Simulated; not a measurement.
# Which transitions make the dielectric constant of ZnSe?

Stilleite (ZnSe) in the cubic space group F4̄3m, with a = 5.668 Å. The response was computed with PBEsol and spin–orbit coupling, for independent particles, on a mesh of 10 × 10 × 10 k-points with the bands interpolated in between, with Gaussian lines of 0.17 eV full width.

All transitions between bands add to the electrons' share of the dielectric constant, ε∞, each weighted by the inverse of its energy.

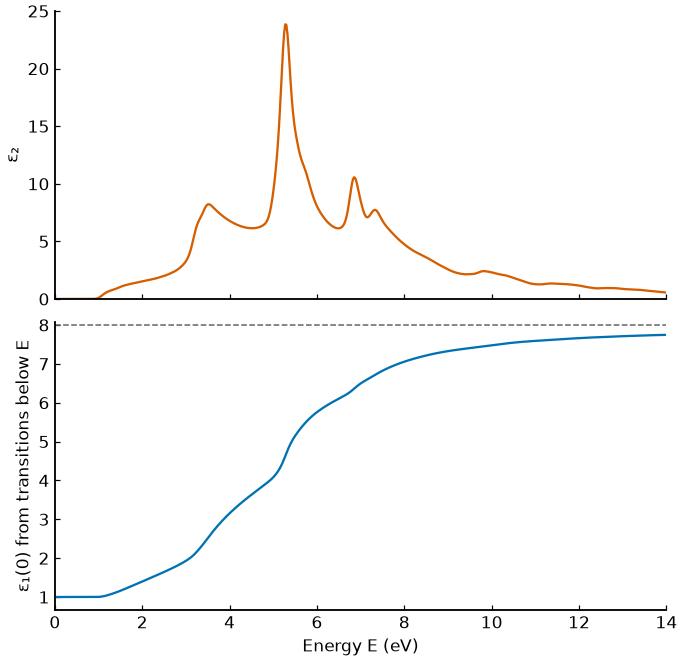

The lower curve adds up the transitions by ε₁(0) = 1 + (2/π) ∫ ε₂(E)/E dE, from zero to the energy on the axis. The dashed line marks where the run's own curve of ε₁ starts, 7.99. Half of what exceeds 1 is reached at 5.2 eV; transitions above 8 eV add 0.93. The integral ends at 7.75, so a small part comes from transitions beyond the plot. Weighted with E instead of 1/E, the same integral counts electrons: up to 14 eV it comes to 7.2 electrons for each ZnSe.

Without local fields ε∞ as a rule comes out larger than with them. The attraction between electron and hole is left out; it would move strength to lower energies. Since PBEsol tends to underestimate gaps, a measured ε∞ is probably lower.

The run (SCF, optical response and bands, PBEsol, spin-orbit, ZnSe, 2 atoms, k-mesh 7×7×7, cutoff 420 eV, dense mesh 10×10×10) took 56 s on 4 threads of Intel Xeon Platinum 8259CL at 2.50GHz (Skylake/Cascade Lake), shared host.
